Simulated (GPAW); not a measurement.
# Reflection and absorption of GaN

GaN in the hexagonal space group P6₃mc, with a = 3.180 Å and c = 5.166 Å. GPAW computed the response with PBE, with local fields in the random-phase approximation (RPA), on a mesh of 15 × 15 × 8 k-points, with Lorentzian lines of 0.24 eV full width, widened afterwards by a Gaussian of 0.46 eV to dampen the ripples of the k-mesh. The curves follow from the dielectric function for the field across the optic axis.

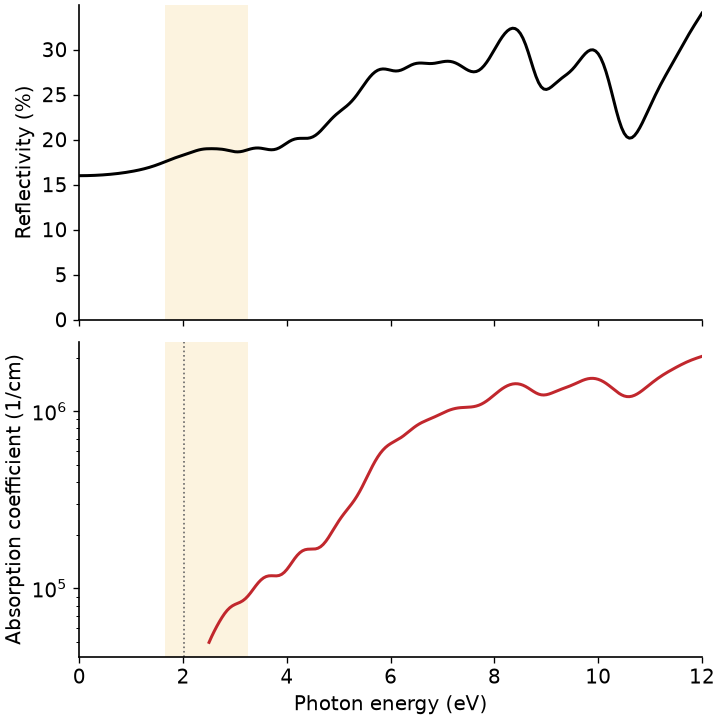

At normal incidence a surface in air reflects 16.5 % of light of 1.0 eV. The dotted line marks the smallest vertical gap on the mesh, 2.02 eV. The absorption curve is drawn from 2.5 eV on, since nearer the gap the width of the lines shapes it. At 3.5 eV the coefficient is 110000 per cm, so the intensity falls to 1/e within 89.6 nm. Visible light is shaded.

Weak waves in the curves can still stem from the k-mesh. The attraction between electron and hole is left out; it would move strength to lower energies. Since PBE tends to underestimate gaps, a measured spectrum probably starts at higher energy, and what the run absorbs below the true gap is an error of the functional.

Measured cost of this study's runs, whether or not they are used above (GPAW, PBE, GaN, 4 atoms, cutoff 550 eV), all on 1 thread of Arm Neoverse V1, shared host:

| run | k-mesh | local-field cutoff | wall time |
| --- | --- | --- | --- |
| SCF | 9×9×5 | – | 16 s |
| states at fixed density | 15×15×8 | – | 3.5 min |
| dielectric function | 15×15×8 | 70 eV | 24 s |

Each time is that of one step. Some steps read the files of earlier runs, which need not all be listed here.
